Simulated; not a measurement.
# The vacancy V_H (site 1) in BeH2 (Ibam) at charge 0, part 2 of 2

One charge state (0) of a vacancy in BeH2 (Ibam), run in a cell of 216 host atoms with 1 H taken out.

Plane-wave PAW DFT, PBEsol; relaxation and single points of a defect supercell.

So far: Starting point; Geometry, PBEsol.

## (3) Levels and charges at this geometry

Level of this step: plane-wave PAW DFT, PBEsol; single point of a neutral defect supercell on the structure relaxed with PBEsol.

This run also reports how far each state near the gap is spread, and the spin density at the nuclei.

The input, q0_M1.point/input.yaml:

```yaml
crystal:
  checkpoint: "../q0_M1.relax_smeared.run"
  host: checkpoint
basis:
  ecutwfc: 420
  xc_grid: 2
hamiltonian:
  xc: pbesol
kpoints:
  mp_grid: { grid: [1, 1, 1] }
magnetization:
  spin_polarized: true
  initial_magnetization: 1
  spin_locking: { lock_magnetization: hard }
scf:
  occupations: { method: fermi_dirac, width: 0.01 }
  max_iter: 60
output:
  forces: true
  eigenvalues: true
  charged_corrections:
    epsilon: [3.63, 3.74, 3.59]
    static_epsilon: [4.37, 5.16, 5.26]
    defect_position: [0.610062, 0.532222, 0.378227]
  eigenstates: { localisation: true }
  populations: true
  efg: {}
  band_densities: [{ bands: [v1, v1] }, { bands: [c1, c1] }]
  write_density: true
  write_potential: true
  volumetric_format: npy
checkpoint:
  read: "../q0_M1.relax_smeared.run"
  write: "../q0_M1.point.run"
  compress: false
  write_wavefunctions: false
  write_every: 100000
```

Command:

```bash
dft run input.yaml --threads 4 --pin off --max-ram 7536MiB --backend cpu --events-out ev --progress --plain --runs-dir out
```

Numbers of over 12 decimals in the logs are rounded to 6 here.

Output:

```text
[...]
crystal.checkpoint: the structure is that of <dir>, a `relax` run, at its step 7: its result, under pbesol at a charge of 0 e; 215 atoms read, 0 with a starting moment; crystal.structure_sha256 for this input is
[...]
Crystal: 215 atoms, lattice volume = 1581.620 Å³
Basis set: ecut = 420 eV, 30935 PW (Γ), exchange–correlation on 162×180×180 points (8 copies of the dense FFT grid, shifted against one another)
Bands: 359, of which v1, the nominal top of the filled ones, is band 144 counted from 1 (143 counted from 0)
Symmetry: 1 space group operations
[...]
k-points: 1
[...]
Starting moments: Σ|m| = 1 μB on 215 of 215 sites; this step starts from the density that it was given
[...]
SCF iter   1: F=—  HF=-8748.339670 eV  |F-HF|=—  |Δ(HF+E_count)|=         —  Δρ=2.21e-7 (↑2.02e-7 ↓2.21e-7)  dr2=1.58e-9  dr2_m=3.42e-10  M=1.000 μB ∫|m|=1.069 μB  β_m=0.30  ethr=1.76e-12  ⟨swp⟩=3.5  Hψ=1489  notcnv=0
[...]
SCF iter   2: F=-8748.339670 eV  HF=-8748.339670 eV  |F-HF|=1.42e-9  |Δ(HF+E_count)|=   1.10e-9  Δρ=1.70e-7 (↑1.56e-7 ↓1.70e-7)  dr2=8.96e-10  dr2_m=2.08e-10  M=1.000 μB ∫|m|=1.069 μB  ethr=1.00e-12  ⟨swp⟩=4.0  Hψ=2280  notcnv=0
SCF 1 converged in 2 iterations: F = -8748.339670 eV  dr2 = 8.96e-10
[...]
SCF converged after 2 iterations
Magnetization: 1.0000 μB (144.0000 up, 143.0000 down)
Absolute magnetization: 1.0691 μB (∫|ρ↑−ρ↓|, with the PAW one-centre terms)
[...]
Per-site moments (μB) at R_I (Å): [(0.000154371, 0.591606), (2.3832147109360174e-7, 0.591610), (-1.3837939001226461e-5, 0.591239), [... 212 left out ...]
Free energy (F): -8748.339670 eV
[...]
Internal energy: -8748.339670 eV  (E = F + TS)
E sigma→0 (E₀):  -8748.339670 eV
Fermi energy:    2.019351 (↑ 2.597469, ↓ 0.889779) eV
[...]
--- Forces (eV/Å), atoms counted from 1 ---
  atom   1  Be    -0.00020416    -0.00022311    -0.00233358
  atom   2  Be    -0.00018944    -0.00015346     0.00150261
  [... 72 atoms left out ...]
  atom  75  Be     0.00030294     0.00286634     0.00147972
  [... 8 atoms left out ...]
  atom  84  H      0.00087546     0.00017053     0.00009743
  [... 15 atoms left out ...]
  atom 100  H     -0.00055366    -0.00109838     0.00016482
  [... 8 atoms left out ...]
  atom 109  Be    -0.00064281     0.00057773    -0.00007834
  [... 6 atoms left out ...]
  atom 116  H      0.00163690    -0.00111702    -0.00083537
  [... 6 atoms left out ...]
  atom 123  H     -0.00120285    -0.00197421     0.00348419
  [... 1 atom left out ...]
  atom 125  H     -0.00032105     0.00163768    -0.00170778
  [... 29 atoms left out ...]
  atom 155  H      0.00189717    -0.00056211    -0.00050143
  atom 156  H      0.00014735    -0.00106751    -0.00302374
  [... 40 atoms left out ...]
  atom 197  H     -0.00050353     0.00158162     0.00087714
  [... 18 atoms left out ...]
  max |Σ_I F_I| component: 3.58e-6 eV/Å
--- PAW observables at the nuclei: V_zz in 10²¹ V/m², potentials from the cell's mean, atoms counted from 1 ---
  [... 148 lines on atoms farther from the defect left out ...]
  atom  75  Be V_zz =    +0.315123   η = 0.2556   by run symmetry: allowed
            electrostatic potential = -235.792052 V   contact ρ = 235.844019 e/Å³   contact ρ_s (e/Å³): all electrons +0.426818, valence +0.495205
  [... 16 lines on atoms farther from the defect left out ...]
  atom  84  H  V_zz =    +1.207367   η = 0.5050   by run symmetry: allowed
[...]
atom 100  H  V_zz =    +1.149110   η = 0.5768   by run symmetry: allowed
[...]
atom 109  Be V_zz =    +0.301956   η = 0.2745   by run symmetry: allowed
[...]
atom 116  H  V_zz =    +1.112333   η = 0.5704   by run symmetry: allowed
[...]
atom 123  H  V_zz =    +1.107925   η = 0.6135   by run symmetry: allowed
[...]
atom 125  H  V_zz =    +1.229472   η = 0.5151   by run symmetry: allowed
[...]
atom 155  H  V_zz =    +1.216370   η = 0.4842   by run symmetry: allowed
[...]
atom 156  H  V_zz =    +1.283413   η = 0.4531   by run symmetry: allowed
[...]
atom 197  H  V_zz =    +1.197892   η = 0.4974   by run symmetry: allowed
[...]
--- Band table (eV) ---
[...]
--- Löwdin populations: 215 sites ---
  site symbol       q [e]    m [muB]
     0     Be      0.5786     0.0004
     1     Be      0.5788    -0.0000
  [... 72 atoms left out ...]
    74     Be      0.7188     0.2034
  [... 8 atoms left out ...]
    83      H      1.5907     0.0087
  [... 15 atoms left out ...]
    99      H      1.5810     0.0129
  [... 8 atoms left out ...]
   108     Be      0.7258     0.1954
  [... 6 atoms left out ...]
   115      H      1.5723    -0.0033
  [... 6 atoms left out ...]
   122      H      1.5864     0.0423
  [... 1 atom left out ...]
   124      H      1.5873     0.0133
  [... 29 atoms left out ...]
   154      H      1.5874     0.0002
   155      H      1.5904     0.0092
  [... 40 atoms left out ...]
   196      H      1.5839     0.0000
  [... 18 atoms left out ...]
  spilling = 0.064267 (of n_electrons = 287.000000)
--- Band densities, each state counted as filled ---
  window                                       electrons  max residual (eV)  cut levels
  bands: [v1, v1]                    1.000000 + 1.000000             2.3e-6           0
  bands: [c1, c1]                    1.000000 + 1.000000             3.9e-7           0
```

Wall time 31 s (4 threads of Intel Xeon Platinum 8488C (Sapphire Rapids), shared host); peak memory 3.2 GiB; 1.9 min of CPU time.

States next to the filling edge at the first k-point, on the run's own zero (eigenstates.tsv). The participation number counts the atoms that a state is spread over, of 215; bands count from 0.

```tsv
spin	band	energy (eV)	occupation	participation	largest share on	share
down	137	-1.367	1.00	99.9	H156	0.02
down	138	-1.084	1.00	81.7	H157	0.03
down	139	-1.042	1.00	72.9	H122	0.04
down	140	-1.036	1.00	81.0	H31	0.03
down	141	-1.031	1.00	78.3	H84	0.03
down	142	-0.989	1.00	155.8	H139	0.02
down	143	2.768	0.00	8.4	Be75	0.23
down	144	3.936	0.00	192.0	H157	0.01
down	145	4.407	0.00	184.0	H116	0.01
down	146	4.430	0.00	101.9	H175	0.02
down	147	4.432	0.00	83.8	H121	0.02
up	138	-1.098	1.00	79.6	H157	0.04
up	139	-1.045	1.00	77.3	H50	0.03
up	140	-1.040	1.00	102.8	H190	0.02
up	141	-1.038	1.00	115.4	H12	0.02
up	142	-0.992	1.00	148.8	H139	0.02
up	143	1.271	1.00	6.3	Be75	0.28
up	144	3.924	0.00	192.3	H155	0.01
up	145	4.395	0.00	184.1	H116	0.01
up	146	4.424	0.00	153.5	H175	0.01
up	147	4.426	0.00	109.6	H192	0.02
up	148	4.432	0.00	152.9	H155	0.02
```

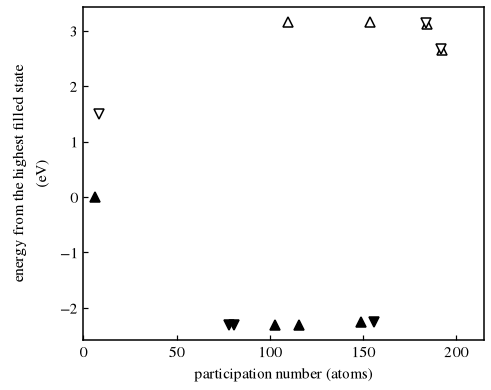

States next to the filling edge at the first k-point: energy against spread. Filled marks are occupied, open marks empty; triangles up and down are the spins.

Under PBEsol at the zone centre alone, the highest filled state is spin up, spread over 6 of 215 atoms, and the lowest empty one, 1.50 eV above it, is spin down, spread over 8 of 215 atoms.

Löwdin populations of the atoms near the centre, and their excess over far atoms of the same element, which can also hold differences between inequivalent host sites (the log counts sites from 0):

```tsv
atom	distance from the centre (Å)	electrons	excess
Be75	1.43	0.719	0.144
Be109	1.48	0.726	0.151
H116	2.07	1.572	-0.014
H156	2.16	1.590	0.004
H100	2.33	1.581	-0.005
H125	2.37	1.587	0.001
H84	2.39	1.591	0.004
H155	2.47	1.587	0.001
```

The largest moments in the atoms' spheres: Be75 0.04, Be109 0.04, H123 0.01, H65 0.00, H139 0.00, Be77 0.00 μB.

Isotropic hyperfine couplings from the contact spin densities (Fermi contact term with core polarisation, no dipolar part), the largest:

```tsv
atom	isotope	distance from the centre (Å)	contact spin density (e/Å³)	A (MHz)
Be75	9Be	1.43	0.427	-39.7
Be109	9Be	1.48	0.378	-35.1
H123	1H	2.58	0.0432	28.6
H65	1H	4.26	0.0232	15.4
H116	1H	2.07	-0.0224	-14.8
H99	1H	3.36	0.0157	10.4
H139	1H	2.61	0.0125	8.3
H124	1H	4.19	0.0106	7.0
H107	1H	4.24	0.00900	6.0
H156	1H	2.16	-0.00851	-5.6
```

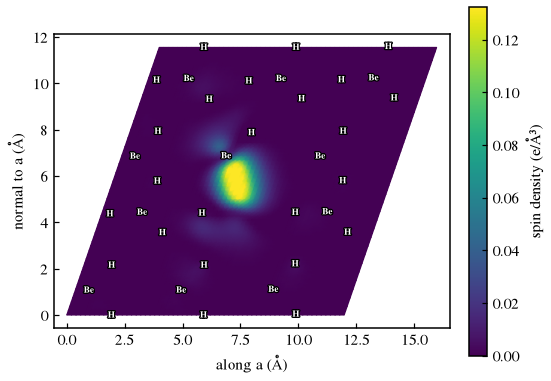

Spin density in the ab plane at fractional z = 0.378, through the centre, with atoms of Be and H within 0.45 Å of it.

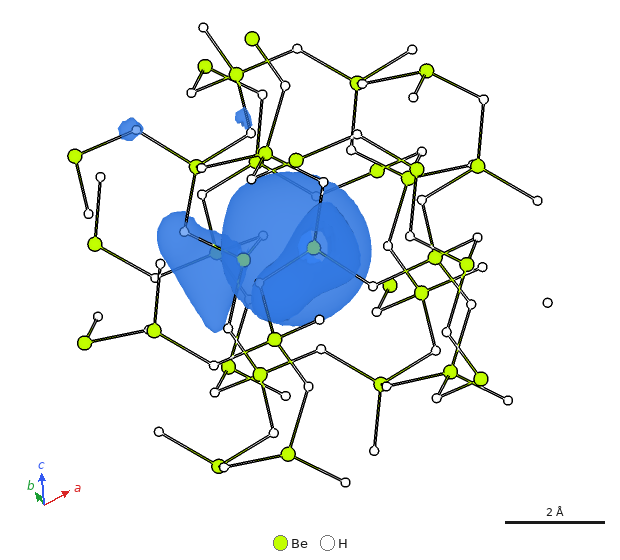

Surface of spin density = 0.01 e/Å³, which holds about 70 % of the integral of its size. Atoms within 5.5 Å of the centre are drawn. Bonds to atoms that aren't drawn are left out.

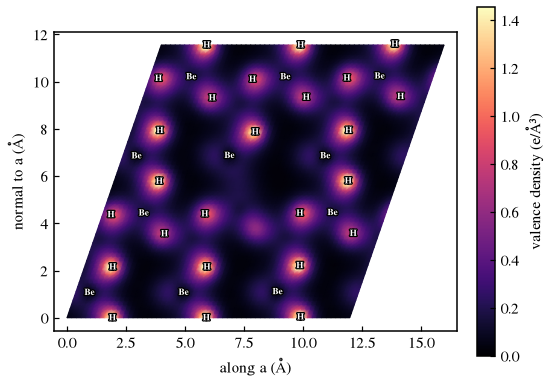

Valence density in the ab plane at fractional z = 0.378, through the centre, with atoms of Be and H within 0.45 Å of it. It is the smooth field of the valence electrons, not physical close to the nuclei.

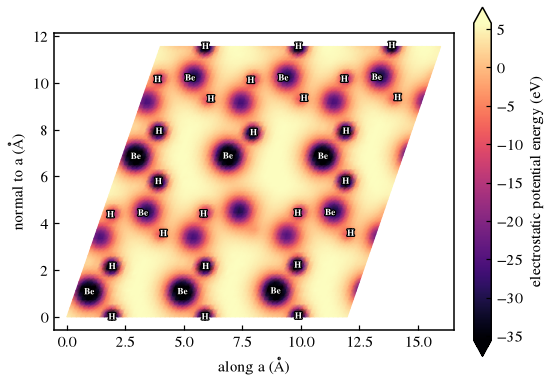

Electrostatic potential energy in the ab plane at fractional z = 0.378, through the centre, with atoms of Be and H within 0.45 Å of it. With pseudopotentials it is smooth inside the atoms' cores, unlike the true potential.

From the caveats of place-levels on the PBEsol run of this state at the zone centre alone, each cut to its opening words:

- charge 0 (1 μB): its only k-point is the zone centre, where a defect's energies can be off by tenths of an eV or more
- charge 0 (1 μB): flagged: stability check not made

## (4) What came out

```json
{
 "charge": "0",
 "total moment": "1.00 μB, locked in the input",
 "energy gained in the first finished relaxation of this state as set up": "0.90 eV, from the randomly displaced start",
 "largest displacement from the ideal sites": "0.22 Å",
 "atoms nearest to the centre": "Be 1.43, Be 1.48, H 2.07, H 2.16, H 2.33, H 2.37, H 2.39 Å",
 "highest filled state at the first k-point": "spin up, spread over 6 of 215 atoms",
 "lowest empty state at the first k-point": "1.50 eV above it, spin down, spread over 8 of 215 atoms",
 "largest contact hyperfine coupling": "-40 MHz (9Be, Be75)"
}
```

What this shows: At charge 0 the cell relaxes by 0.90 eV from its start (a figure that depends in part on that start) in its first finished relaxation; after the last one (PBEsol) atoms stand up to 0.22 Å from the ideal sites; at the first k-point the highest filled state is spread over 6 of 215 atoms and the lowest empty one lies 1.50 eV above it. place-levels (PBEsol) holds charge 0 at 1 μB. The energy fell by 0.905 eV from the randomly displaced start; against the sites as typed, H156 ends farthest off, by 0.22 Å. Limits: PBEsol makes the gap too small and tends to spread out bound carriers.

[Logs are printed without paths, hosts, clocks, repeated set-up lines and the standing remarks that a program may print on its own settings, such as how far it seeks lower states.]

[Hosts, paths, dates, database ids (printed as entryN), source tags and the programs' standing remarks are cut or masked in the printed files.]

[A defect's name tells the site on which it was built; relaxed atoms can leave that site.]

[For some hosts the program warned that the k-mesh of the response run may be too coarse for force constants and the static dielectric constant; such warnings are not shown here.]
